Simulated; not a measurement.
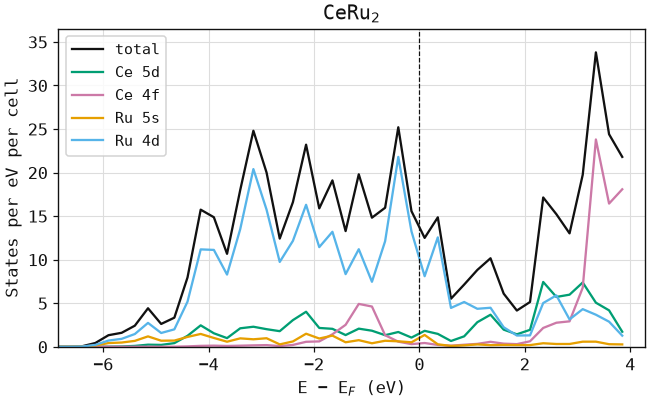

Density of states. Energies are counted from the Fermi level. The partial curves are projected on Löwdin-orthogonalised atomic shells.

Structure: CeRu₂, space group Fd-3m, 12 atoms in the cell, a database entry, rescaled.

Method: DFT with r2SCAN, PAW plane waves, Ueff = 3.51 eV on Ce f, spin-polarised, 4×2×4 k mesh.

### Metal or insulator, and how many states lie at the Fermi level?

It is a metal. The density of states at the Fermi level is about 14 per eV and cell (mean within 0.25 eV), or 1.2 per atom.

### Where is the centre of the Ru 4d band?

Over the range shown, the centre of the Ru 4d weight lies 1.4 eV below the Fermi level, and about 75 % of the shell is filled.

### What carries the states at the Fermi level?

By projected weight, the states within 0.3 eV of the Fermi level are Ru 4d (80 %).

The run may have settled in a state above the lowest, so this need not be the ground state.

The run behind this (12 atoms in its input) took 1.9 min of wall time on 2 threads (processor not recorded). The program was a development build.
